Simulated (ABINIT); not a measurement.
# Excitons of Li2HN (R3m): kernels and approximations, part 2 of 3

How far does the k mesh set the exciton binding of Li2HN (R3m)?

ABINIT 10.8.3.22 (patched build); PBEsol and many-body steps on it, plane waves. Known limits of the many-body steps: not at the basis limit; coarse k mesh; bindings not settled in the k mesh.

So far. Step 5 (Excitons): The lowest state lies at 3.000 eV, 0.880 eV under the direct gap. Step 6 (Triplet (no exchange term)): The lowest triplet lies at 2.948 eV; without spin-orbit coupling triplets are dark, so no spectrum is read.

**7. Beyond Tamm-Dancoff**

Level of this step: Bethe-Salpeter equation on PBEsol with a scissors shift, plane waves, norm-conserving pseudopotentials (ABINIT).

File run.abi:

```
acell 3*1.0 Angstrom
rprim 
  1.801550854310 1.040125870694 3.032341226900
  -1.801550854310 1.040125870694 3.032341226900
  0.000000000000 -2.080251741389 3.032341226900
ntypat 3
znucl 3 1 7
natom 4
typat 1 1 2 3
xred 
  0.282210000000 0.282210000000 0.282210000000
  0.747246000000 0.747246000000 0.747246000000
  0.088517000000 0.088517000000 0.088517000000
  0.975026000000 0.975026000000 0.975026000000
pp_dirpath "pseudos"
pseudos "Li.upf, H.upf, N.upf"
ecut 36
ngkpt 4 4 4
nshiftk 1
shiftk 0 0 0
kptopt 1
chksymbreak 0
istwfk *1
occopt 1
irdwfk 1
optdriver 99
bs_calctype 1
mbpt_sciss 1.472 eV
bs_loband 5
nband 8
bs_exchange_term 1
bs_coulomb_term 11
bs_coupling 1
bs_algorithm 1
bs_freq_mesh 0 8 0.05 eV
zcut 0.15 eV
ecuteps 3.6
ecutwfn 18
inclvkb 2
irdscr 1
indata_prefix "in"
outdata_prefix "out"
tmpdata_prefix "tmp"
```

The run is started by

```sh
$ abinit run.abi > log
```

Numbers of over 12 decimals in the logs are rounded to 6 here.

The log of the run:

```text
.Version 10.8.3.22 of ABINIT. v10.8.2 released Aug 2026.

 Symmetries : space group R3 m (#160); Bravais hR (rhombohedral)
[... echo of the input left out ...]
== DATASET  1 ==================================================================
-   mpi_nproc: 1, omp_nthreads: -1 (-1 if OMP is not activated)

--- !DatasetInfo
iteration_state: {dtset: 1, }
dimensions: {natom: 4, nkpt: 13, mband: 8, nsppol: 1, nspinor: 1, nspden: 1, mpw: 875, }
cutoff_energies: {ecut:  18.0, pawecutdg:  -1.0, }
electrons: {nelect:   1.20000000E+01, charge:   0.00000000E+00, occopt:   1.00000000E+00, tsmear:   1.00000000E-02, }

 Exciton: Calculation of dielectric properties by solving the Bethe-Salpeter equation
 in frequency domain and reciprocal space on a transitions basis set.
 Based on a program developed by L. Reining, V. Olevano, F. Sottile,
 S. Albrecht, and G. Onida. Incorporated in ABINIT by M. Giantomassi.

.Using double precision arithmetic ; gwpc =  8

[... cell and pseudopotentials left out ...]
--------------------------------------------------------------------------------

 ==== K-mesh for the wavefunctions ====
 Number of points in the irreducible wedge :    13
[... list of points left out ...]
 Together with  6 symmetry operations and time-reversal symmetry
 yields    64 points in the full Brillouin Zone.

 ==== Q-mesh for the screening function ====
 Number of points in the irreducible wedge :    13
[... list of points left out ...]
 Together with  6 symmetry operations and time-reversal symmetry
 yields    64 points in the full Brillouin Zone.

 vcoul_init : cutoff-mode = AUXILIARY_FUNCTION
 q-points for optical limit:   1
     1)      0.000010    0.000020    0.000030
 setmesh: FFT mesh size selected  =    20x   20x   20
          total number of points  =         8000

[...]
q = (  0.887712  0.000000  0.000000) [r.l.u.]
 q = (  0.000000  0.887712  0.000000) [r.l.u.]
 q = (  0.000000  0.000000  0.887712) [r.l.u.]
 q = (  0.541833 -0.541833  0.000000) [r.l.u.]
 q = (  0.312827  0.312827 -0.625655) [r.l.u.]
 q = (  0.912005  0.912005  0.912005) [r.l.u.]
 Number of electrons calculated from density =   11.9893; Expected =   12.0000
 average of density, n =  0.052112
 r_s =    1.6608
 omega_plasma =   22.0203 [eV]

. Writing resonant excitonic Hamiltonian on file out_BSR; file size=   0.00 [Gb].
. Writing coupling excitonic Hamiltonian on file out_BSC; file size=   0.00 [Gb].
. Direct diagonalization of the full excitonic Hamiltonian, Matrix size= 512
. Using LAPACK sequential version to solve FHv = ev with H positive definite.
 First excitonic eigenvalue:    3.00 [eV].
 Last  excitonic eigenvalue:   10.25 [eV].

 GW  direct gap       3.88  0.00 [eV]
 EXC direct gap       3.00  0.00 [eV]
 EXC binding energy   0.88  0.00 [eV]

 Excitonic eigenvalues up to the GW energy gap [eV]
257 (  3.00  0.00)
258 (  3.00  0.00)

 Macroscopic dielectric function:
 omega [eV] <KS_RPA_nlf>  <GW_RPA_nlf>  <BSE>
   0.0000   2.8150   0.0000   2.3834   0.0000   2.7500   0.0000
   0.0500   2.8153   0.0016   2.3835   0.0006   2.7502   0.0013
   0.1000   2.8161   0.0031   2.3837   0.0011   2.7509   0.0027
[...]
0.4000   2.8318   0.0129   2.3893   0.0045   2.7643   0.0109
   0.4500   2.8364   0.0147   2.3909   0.0051   2.7681   0.0123

 Writing KS-RPA macroscopic dielectric function without local fields to file: out_RPA_NLF_MDF
 Writing GW-RPA macroscopic dielectric function without local fields to file: out_GW_NLF_MDF
 Writing EXC Macroscopic dielectric function to file: out_EXC_MDF

== END DATASET(S) ==============================================================
================================================================================

 -outvars: echo values of variables after computation  --------
           etotal      0.0000000000E+00
            nband           8
             nkpt          13
          spgroup         160
 [... the other variables as echoed above ...]

 Calculation completed.
```

This step gave:

```yaml
direct_gap_of_the_transition_levels: 3.880 eV
transitions_in_the_window: 256
lowest_state: 3 eV
binding_of_the_lowest_state_below_the_direct_gap: 0.8800 eV
coulomb_term_of_one_mesh_cell: 0.8652 eV
```

The binding is 1.0 times the screened Coulomb term of one mesh cell (0.87 eV), so it is not shown settled.

The lowest state lies at 3.000 eV, 0.880 eV under the direct gap.

The ε₂ has structure finer than the step of the table below, so its rows give means over 0.5 eV, whole bins alone (the curve runs from 0 to 7.95 eV). Peaks (eV: height): BSE 3.00: 3.43, 4.30: 4.71, 4.95: 4.35, 5.85: 4.18, 7.25: 2.86, 7.80: 2.34; no electron-hole interaction 3.90: 1.98, 5.80: 4.36, 6.65: 5.22; Kohn-Sham, no shift 2.40: 1.99, 4.35: 4.35, 5.20: 5.19, 6.85: 2.13.

Mean over the three Cartesian directions of q; broadening 0.15 eV; transition window only. Limits: finite bands, cutoff and mesh; coarse k mesh; exciton not shown settled in the k mesh. The ε₂ by photon energy; means over each step:

| photon energy (eV) | BSE | no electron-hole interaction | Kohn-Sham, no shift |
| --- | --- | --- | --- |
| 0.5 | 0.0130 | 0.00549 | 0.0156 |
| 1.0 | 0.0292 | 0.0116 | 0.0373 |
| 1.5 | 0.0553 | 0.0193 | 0.0841 |
| 2.0 | 0.114 | 0.0304 | 0.360 |
| 2.5 | 0.404 | 0.0496 | 1.22 |
| 3.0 | 2.16 | 0.0972 | 0.303 |
| 3.5 | 0.596 | 0.420 | 0.562 |
| 4.0 | 1.54 | 1.19 | 2.90 |
| 4.5 | 3.19 | 0.303 | 3.21 |
| 5.0 | 3.25 | 0.621 | 3.29 |
| 5.5 | 2.03 | 3.07 | 3.12 |
| 6.0 | 3.19 | 3.08 | 2.32 |
| 6.5 | 1.78 | 3.46 | 1.52 |
| 7.0 | 1.86 | 2.97 | 1.75 |
| 7.5 | 2.10 | 2.33 | 2.05 |

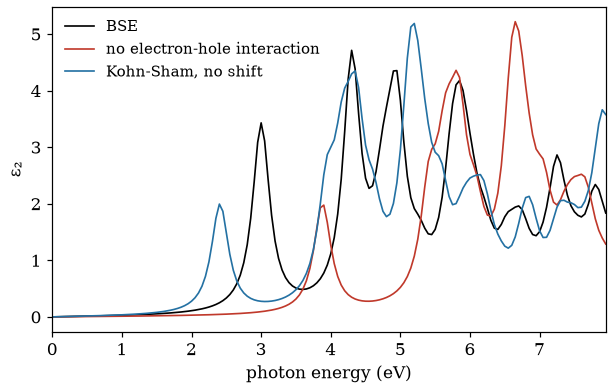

ε₂ against photon energy.

**8. RPA with local fields (no direct term)**

Changes to run.abi since step 7:

```diff
@@ -28,9 +28,9 @@
 mbpt_sciss 1.472 eV
-bs_loband 5
+bs_loband 4
 nband 8
 bs_exchange_term 1
-bs_coulomb_term 11
-bs_coupling 1
-bs_algorithm 1
-bs_freq_mesh 0 8 0.05 eV
+bs_coulomb_term 0
+bs_coupling 0
+bs_algorithm 2
+bs_freq_mesh 0 10 0.1 eV
 zcut 0.15 eV
@@ -40,2 +40,4 @@
 irdscr 1
+bs_haydock_niter 300
+bs_haydock_tol -0.02 0
 indata_prefix "in"
```

The run is started by

```sh
$ abinit run.abi > log
```

The log of the run:

```text
.Version 10.8.3.22 of ABINIT. v10.8.2 released Aug 2026.

 Symmetries : space group R3 m (#160); Bravais hR (rhombohedral)
[... echo of the input left out ...]
== DATASET  1 ==================================================================
-   mpi_nproc: 1, omp_nthreads: -1 (-1 if OMP is not activated)

--- !DatasetInfo
iteration_state: {dtset: 1, }
dimensions: {natom: 4, nkpt: 13, mband: 8, nsppol: 1, nspinor: 1, nspden: 1, mpw: 875, }
cutoff_energies: {ecut:  18.0, pawecutdg:  -1.0, }
[...]
0.1000   3.1707   0.0033   2.6863   0.0012   2.6265   0.0011
   0.2000   3.1740   0.0066   2.6875   0.0024   2.6276   0.0022
[...]
0.8000   3.2437   0.0301   2.7121   0.0101   2.6502   0.0093
   0.9000   3.2652   0.0352   2.7193   0.0115   2.6568   0.0106

== END DATASET(S) ==============================================================
================================================================================

 -outvars: echo values of variables after computation  --------
           etotal      0.0000000000E+00
            nband           8
             nkpt          13
          spgroup         160
 [... the other variables as echoed above ...]

 Calculation completed.
```

This step gave:

| Property | Result |
| --- | --- |
| direct gap of the transition levels | 3.880 eV |
| transitions in the window | 384 |

**9. Model screening**

Changes to run.abi since step 8:

```diff
@@ -31,3 +31,3 @@
 bs_exchange_term 1
-bs_coulomb_term 0
+bs_coulomb_term 21
 bs_coupling 0
@@ -39,3 +39,4 @@
 inclvkb 2
-irdscr 1
+mdf_epsinf 3.64
+irdden 1
 bs_haydock_niter 300
```

The run is started by

```sh
$ abinit run.abi > log
```

The log of the run:

```text
.Version 10.8.3.22 of ABINIT. v10.8.2 released Aug 2026.

 Symmetries : space group R3 m (#160); Bravais hR (rhombohedral)
[... echo of the input left out ...]
== DATASET  1 ==================================================================
-   mpi_nproc: 1, omp_nthreads: -1 (-1 if OMP is not activated)

--- !DatasetInfo
iteration_state: {dtset: 1, }
dimensions: {natom: 4, nkpt: 13, mband: 8, nsppol: 1, nspinor: 1, nspden: 1, mpw: 875, }
cutoff_energies: {ecut:  18.0, pawecutdg:  -1.0, }
[...]
0.1000   3.1707   0.0033   2.6863   0.0012   3.1328   0.0028
   0.2000   3.1740   0.0066   2.6875   0.0024   3.1356   0.0057
[...]
0.8000   3.2437   0.0301   2.7121   0.0101   3.1943   0.0247
   0.9000   3.2652   0.0352   2.7193   0.0115   3.2119   0.0285

== END DATASET(S) ==============================================================
================================================================================

 -outvars: echo values of variables after computation  --------
           etotal      0.0000000000E+00
            nband           8
             nkpt          13
          spgroup         160
 [... the other variables as echoed above ...]

 Calculation completed.
```

Numbers from this step:

| Property | Result |
| --- | --- |
| direct gap of the transition levels | 3.880 eV |
| transitions in the window | 384 |
| Coulomb term of one mesh cell | 0.8652 eV |

The ε₂ has structure finer than the step of the table below, so its rows give means over 0.5 eV, whole bins alone (the curve runs from 0 to 10 eV). Peaks (eV: height): BSE 3.00: 3.37, 4.30: 4.82, 5.00: 4.20, 5.80: 4.82, 7.70: 4.29, 8.60: 2.86, 9.10: 2.82; no electron-hole interaction 3.90: 1.98, 5.80: 4.38, 6.70: 5.12, 8.90: 4.37; Kohn-Sham, no shift 2.40: 2.00, 4.30: 4.31, 5.20: 5.25, 7.90: 4.42, 8.90: 4.36.

Mean over the three Cartesian directions of q; broadening 0.15 eV; transition window only. Limits: finite bands, cutoff and mesh; coarse k mesh; exciton not shown settled in the k mesh. ε₂ against photon energy; means over each step:

| photon energy (eV) | BSE | no electron-hole interaction | Kohn-Sham, no shift |
| --- | --- | --- | --- |
| 0.5 | 0.0141 | 0.00609 | 0.0166 |
| 1.0 | 0.0314 | 0.0128 | 0.0394 |
| 1.5 | 0.0585 | 0.0212 | 0.0880 |
| 2.0 | 0.119 | 0.0330 | 0.386 |
| 2.5 | 0.416 | 0.0530 | 1.20 |
| 3.0 | 2.09 | 0.102 | 0.318 |
| 3.5 | 0.630 | 0.450 | 0.594 |
| 4.0 | 1.52 | 1.16 | 2.90 |
| 4.5 | 3.31 | 0.317 | 3.21 |
| 5.0 | 3.37 | 0.658 | 3.32 |
| 5.5 | 2.55 | 3.06 | 3.39 |
| 6.0 | 3.82 | 3.09 | 2.56 |
| 6.5 | 2.58 | 3.48 | 1.68 |
| 7.0 | 2.21 | 3.27 | 2.23 |
| 7.5 | 3.89 | 2.54 | 3.95 |
| 8.0 | 3.15 | 1.68 | 3.52 |
| 8.5 | 2.45 | 2.30 | 3.09 |
| 9.0 | 2.42 | 3.99 | 3.26 |
| 9.5 | 2.11 | 3.43 | 1.20 |

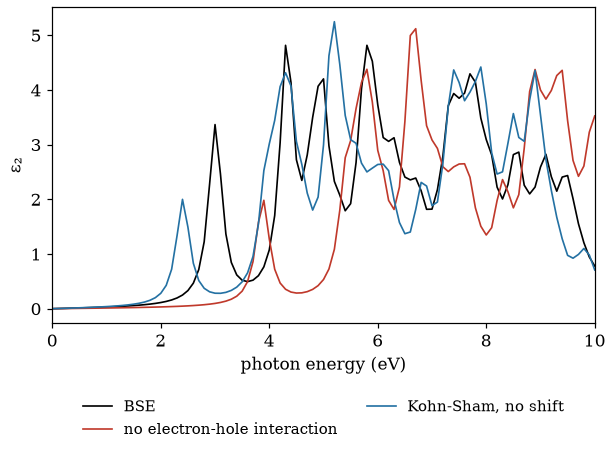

ε₂ against photon energy.

**10. Empty states on the mesh, 6×6×6 mesh, 22 bands**

This step: DFT, PBEsol, plane waves, norm-conserving pseudopotentials.

File run.abi:

```
acell 3*1.0 Angstrom
rprim 
  1.801550854310 1.040125870694 3.032341226900
  -1.801550854310 1.040125870694 3.032341226900
  0.000000000000 -2.080251741389 3.032341226900
ntypat 3
znucl 3 1 7
natom 4
typat 1 1 2 3
xred 
  0.282210000000 0.282210000000 0.282210000000
  0.747246000000 0.747246000000 0.747246000000
  0.088517000000 0.088517000000 0.088517000000
  0.975026000000 0.975026000000 0.975026000000
pp_dirpath "pseudos"
pseudos "Li.upf, H.upf, N.upf"
ecut 36
ngkpt 6 6 6
nshiftk 1
shiftk 0.11 0.21 0.31
kptopt 3
chksymbreak 0
iscf -2
irdden 1
istwfk *1
nband 22
nbdbuf 4
tolwfr 1e-09
nstep 60
prtvol 0
indata_prefix "in"
outdata_prefix "out"
tmpdata_prefix "tmp"
```

The run is started by

```sh
$ abinit run.abi > log
```

The log of the run:

```text
.Version 10.8.3.22 of ABINIT. v10.8.2 released Aug 2026.

 Symmetries : space group R3 m (#160); Bravais hR (rhombohedral)
[... echo of the input left out ...]
== DATASET  1 ==================================================================
-   mpi_nproc: 1, omp_nthreads: -1 (-1 if OMP is not activated)

--- !DatasetInfo
iteration_state: {dtset: 1, }
dimensions: {natom: 4, nkpt: 216, mband: 22, nsppol: 1, nspinor: 1, nspden: 1, mpw: 2396, }
cutoff_energies: {ecut:  36.0, pawecutdg:  -1.0, }
[...]
-1.57184   -1.55320   -0.46918   -0.07465    0.04789    0.04904    0.14038    0.29922
   0.36011    0.36033    0.51763    0.55925    0.58260    0.60598    0.62835    0.72621
   0.86014    0.88001    0.88387    0.90732    1.12152    1.31828
 prteigrs : prtvol=0 or 1, do not print more k-points.

== END DATASET(S) ==============================================================
================================================================================

 -outvars: echo values of variables after computation  --------
            nband          22
             nkpt         216
          spgroup         160
 [... the other variables as echoed above ...]

 Calculation completed.
```

This step gave:

```yaml
gap: 2.485 eV
k_of_the_valence_top: 0.0183, 0.035, 0.0517
k_of_the_conduction_bottom: 0.0183, 0.035, 0.0517
least_direct_gap: 2.485 eV
k_points_computed: 216
lowest_point_of_the_top_converged_band_above_the_valence_top: 21.81 eV
```

On this mesh the gap is 2.485 eV.

**11. Denser, shifted k mesh (6×6×6)**

This step: Bethe-Salpeter equation on PBEsol with a scissors shift, plane waves, norm-conserving pseudopotentials.

Changes to run.abi since step 10:

```diff
@@ -22,10 +22,23 @@
 chksymbreak 0
-iscf -2
+istwfk *1
+occopt 1
+irdwfk 1
+optdriver 99
+bs_calctype 1
+mbpt_sciss 1.472 eV
+bs_loband 4
+nband 8
+bs_exchange_term 1
+bs_coulomb_term 21
+bs_coupling 0
+bs_algorithm 2
+bs_freq_mesh 0 10 0.1 eV
+zcut 0.15 eV
+ecuteps 3
+ecutwfn 18
+inclvkb 2
+mdf_epsinf 3.64
 irdden 1
-istwfk *1
-nband 22
-nbdbuf 4
-tolwfr 1e-09
-nstep 60
-prtvol 0
+bs_haydock_niter 300
+bs_haydock_tol -0.02 0
 indata_prefix "in"
```

The run is started by

```sh
$ abinit run.abi > log
```

The log of the run:

```text
.Version 10.8.3.22 of ABINIT. v10.8.2 released Aug 2026.

 Symmetries : space group R3 m (#160); Bravais hR (rhombohedral)
[... echo of the input left out ...]
== DATASET  1 ==================================================================
-   mpi_nproc: 1, omp_nthreads: -1 (-1 if OMP is not activated)

--- !DatasetInfo
iteration_state: {dtset: 1, }
dimensions: {natom: 4, nkpt: 216, mband: 8, nsppol: 1, nspinor: 1, nspden: 1, mpw: 872, }
cutoff_energies: {ecut:  18.0, pawecutdg:  -1.0, }
[...]
0.1000   2.9375   0.0023   2.5320   0.0010   2.9632   0.0022
   0.2000   2.9398   0.0046   2.5330   0.0019   2.9654   0.0045
[...]
0.8000   2.9875   0.0201   2.5525   0.0080   3.0117   0.0193
   0.9000   3.0018   0.0232   2.5582   0.0091   3.0254   0.0221

== END DATASET(S) ==============================================================
================================================================================

 -outvars: echo values of variables after computation  --------
           etotal      0.0000000000E+00
            nband           8
             nkpt         216
          spgroup         160
 [... the other variables as echoed above ...]

 Calculation completed.
```

This step gave:

```
direct gap of the transition levels : 3.957 eV
transitions in the window           : 1296
Coulomb term of one mesh cell       : 0.5768 eV
```

**12. Empty states on the mesh, 8×8×8 mesh, 22 bands**

This step: DFT, PBEsol, plane waves, norm-conserving pseudopotentials.

Changes to run.abi since step 11:

```diff
@@ -17,3 +17,3 @@
 ecut 36
-ngkpt 6 6 6
+ngkpt 8 8 8
 nshiftk 1
@@ -22,23 +22,10 @@
 chksymbreak 0
+iscf -2
+irdden 1
 istwfk *1
-occopt 1
-irdwfk 1
-optdriver 99
-bs_calctype 1
-mbpt_sciss 1.472 eV
-bs_loband 4
-nband 8
-bs_exchange_term 1
-bs_coulomb_term 21
-bs_coupling 0
-bs_algorithm 2
-bs_freq_mesh 0 10 0.1 eV
-zcut 0.15 eV
-ecuteps 3
-ecutwfn 18
-inclvkb 2
-mdf_epsinf 3.64
-irdden 1
-bs_haydock_niter 300
-bs_haydock_tol -0.02 0
+nband 22
+nbdbuf 4
+tolwfr 1e-09
+nstep 60
+prtvol 0
 indata_prefix "in"
```

The run is started by

```sh
$ abinit run.abi > log
```

The log of the run:

```text
.Version 10.8.3.22 of ABINIT. v10.8.2 released Aug 2026.

 Symmetries : space group R3 m (#160); Bravais hR (rhombohedral)
[... echo of the input left out ...]
== DATASET  1 ==================================================================
-   mpi_nproc: 1, omp_nthreads: -1 (-1 if OMP is not activated)

--- !DatasetInfo
iteration_state: {dtset: 1, }
dimensions: {natom: 4, nkpt: 512, mband: 22, nsppol: 1, nspinor: 1, nspden: 1, mpw: 2396, }
cutoff_energies: {ecut:  36.0, pawecutdg:  -1.0, }
[...]
-1.57184   -1.55320   -0.46928   -0.07394    0.04854    0.04920    0.13931    0.29900
   0.35968    0.35981    0.51905    0.56597    0.58257    0.60364    0.61960    0.72689
   0.86028    0.88152    0.88401    0.90542    1.12136    1.33863
 prteigrs : prtvol=0 or 1, do not print more k-points.

== END DATASET(S) ==============================================================
================================================================================

 -outvars: echo values of variables after computation  --------
            nband          22
             nkpt         512
          spgroup         160
 [... the other variables as echoed above ...]

 Calculation completed.
```

This step gave:

```yaml
gap: 2.452 eV
k_of_the_valence_top: 0.0138, 0.0263, 0.0388
k_of_the_conduction_bottom: 0.0138, 0.0263, 0.0388
least_direct_gap: 2.452 eV
k_points_computed: 512
lowest_point_of_the_top_converged_band_above_the_valence_top: 21.72 eV
```

On this mesh the gap is 2.452 eV.

**13. Denser, shifted k mesh (8×8×8)**

This step: Bethe-Salpeter equation on PBEsol with a scissors shift, plane waves, norm-conserving pseudopotentials.

Changes to run.abi since step 12:

```diff
@@ -22,10 +22,23 @@
 chksymbreak 0
-iscf -2
+istwfk *1
+occopt 1
+irdwfk 1
+optdriver 99
+bs_calctype 1
+mbpt_sciss 1.472 eV
+bs_loband 4
+nband 8
+bs_exchange_term 1
+bs_coulomb_term 21
+bs_coupling 0
+bs_algorithm 2
+bs_freq_mesh 0 10 0.1 eV
+zcut 0.15 eV
+ecuteps 3
+ecutwfn 18
+inclvkb 2
+mdf_epsinf 3.64
 irdden 1
-istwfk *1
-nband 22
-nbdbuf 4
-tolwfr 1e-09
-nstep 60
-prtvol 0
+bs_haydock_niter 300
+bs_haydock_tol -0.02 0
 indata_prefix "in"
```

The run is started by

```sh
$ abinit run.abi > log
```

The log of the run:

```text
.Version 10.8.3.22 of ABINIT. v10.8.2 released Aug 2026.

 Symmetries : space group R3 m (#160); Bravais hR (rhombohedral)
[... echo of the input left out ...]
== DATASET  1 ==================================================================
-   mpi_nproc: 1, omp_nthreads: -1 (-1 if OMP is not activated)

--- !DatasetInfo
iteration_state: {dtset: 1, }
dimensions: {natom: 4, nkpt: 512, mband: 8, nsppol: 1, nspinor: 1, nspden: 1, mpw: 874, }
cutoff_energies: {ecut:  18.0, pawecutdg:  -1.0, }
[...]
0.1000   2.9257   0.0022   2.5248   0.0009   2.9513   0.0022
   0.2000   2.9279   0.0045   2.5257   0.0019   2.9535   0.0044
[...]
0.8000   2.9742   0.0194   2.5450   0.0079   2.9988   0.0188
   0.9000   2.9880   0.0224   2.5506   0.0089   3.0122   0.0216

== END DATASET(S) ==============================================================
================================================================================

 -outvars: echo values of variables after computation  --------
           etotal      0.0000000000E+00
            nband           8
             nkpt         512
          spgroup         160
 [... the other variables as echoed above ...]

 Calculation completed.
```

Numbers from this step:

```yaml
direct_gap_of_the_transition_levels: 3.924 eV
transitions_in_the_window: 3072
coulomb_term_of_one_mesh_cell: 0.4326 eV
```

(Continued in part 3 of 3.)

[Paths, hosts, dates, memory and timing lines, banners, echoed tables and standing remarks are left out of the program output.]

[Logs are printed without paths, hosts, clocks, repeated set-up lines and the standing remarks that a program may print on its own settings, such as how far it seeks lower states.]

[Runs of the session that timed out or met a known fault of the program may be left out.]

[Hosts, paths, dates, database ids (printed as entryN), source tags and the programs' standing remarks are cut or masked in the printed files.]

[G0W0 gaps are taken among the corrected bands and points alone; a level outside them can change the order at an edge.]

[Where the unnamed code stands beside ABINIT at settings called matched, ABINIT's density can come from a denser mesh and the files from another edition; pairs whose starting gaps differed by over 0.03 eV were left out, so agreement reads better than it is.]
